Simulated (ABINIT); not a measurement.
# Bands of MgO₂ along high-symmetry lines

MgO₂ in the trigonal space group R3̄m, a = 3.210 Å and c = 10.482 Å. The plot shows bands computed with LDA in ABINIT (a plane-wave cutoff of 1034 eV). Dots are the computed points. Zero is the top of the valence band.

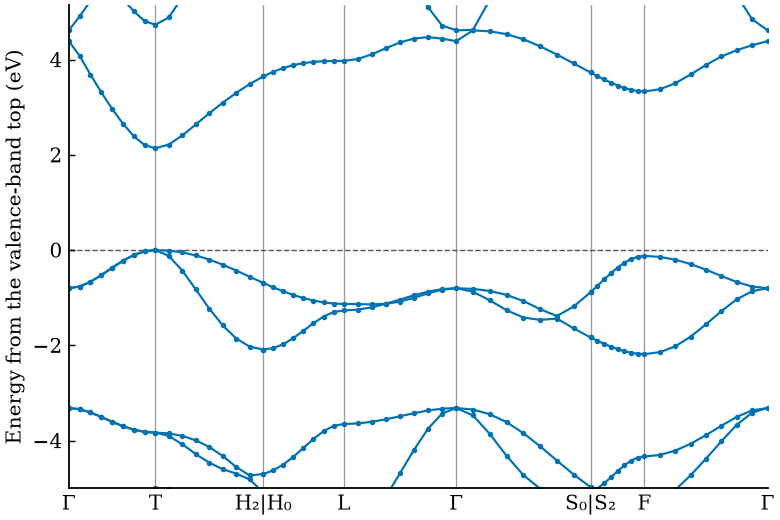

Both band edges lie at T on this path. The smallest gap on the path, 2.14 eV, is a vertical one to within 0.01 eV. The top valence bands (2 of them) reach down to −2.2 eV. Gaps from LDA tend to fall short of measured ones, often by a third or more. The run says nothing on whether this crystal structure is the stable one.

| point | highest filled (eV) | lowest empty (eV) | difference (eV) |
| --- | --- | --- | --- |
| Γ | −0.80 | 4.39 | 5.19 |
| T | 0.00 | 2.14 | 2.14 |
| H₂ | −0.69 | 3.65 | 4.34 |
| H₀ | −0.69 | 3.65 | 4.34 |
| L | −1.13 | 3.97 | 5.10 |
| S₀ | −0.89 | 3.73 | 4.62 |
| S₂ | −0.89 | 3.73 | 4.62 |
| F | −0.12 | 3.33 | 3.45 |

Measured cost of this study's runs, whether or not they are used above (ABINIT, LDA, MgO2, 3 atoms, cutoff 38 Ha), all on 8 MPI ranks of Arm Neoverse V1, shared host:

| run | k-mesh | wall time |
| --- | --- | --- |
| SCF | 8×8×8 | 20 s |
| bands | – | 8.6 s |

Each time is that of one step. Some steps read the files of earlier runs, which need not all be listed here.
